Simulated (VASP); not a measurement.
# CH₂O: density of states

CH₂O in the trigonal space group R3c, with a = 9.335 Å and c = 8.107 Å. Computed with PBEsol in VASP (6 × 6 × 6 k-points). The cell was relaxed with PBEsol. Zero is the top of the valence band.

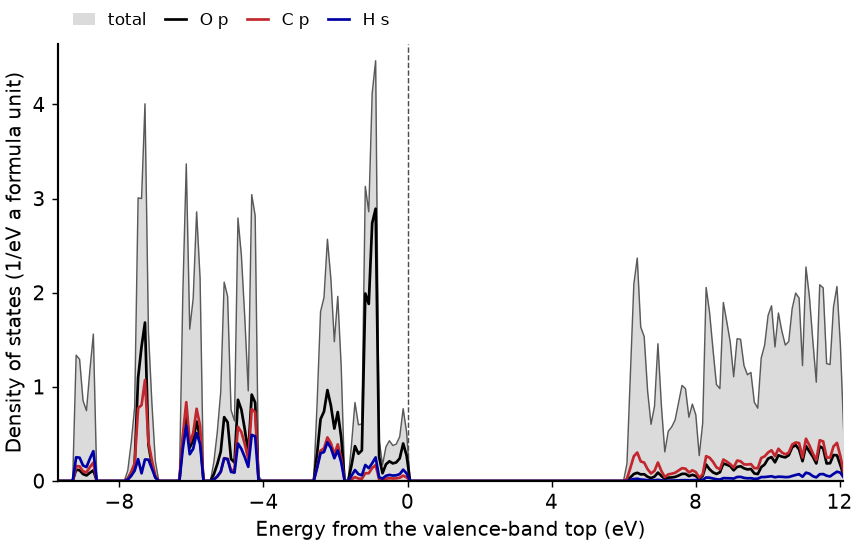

A gap of 6.09 eV parts the filled from the empty states on this mesh. The filled states reach without a break from zero down to about −1.6 eV and hold 2 electrons a formula unit; taken together they are mostly O p (about 60 %). Below them, between −2.5 and −1.8 eV, lie states for about 1.3 electrons: mainly O p (about 35 %). Below them, between −5.4 and −4.1 eV, lie states for 2 electrons. The run's other about 6.7 electrons a formula unit lie deeper. PBEsol as a rule gives too small a gap, so the measured one is probably larger. The curves by orbital and the shares of the total count only what lies inside spheres round the atoms; the rest lies between them. The structure is taken as given: this run doesn't tell whether it is the form that the compound takes at room conditions.

Measured cost: 1.9 min on 8 MPI ranks of Intel Xeon Platinum 8259CL at 2.50GHz (Skylake/Cascade Lake), shared host (VASP, SCF and DOS, PBEsol, H2CO, 24 atoms, k-mesh 6×6×6, cutoff 520 eV).
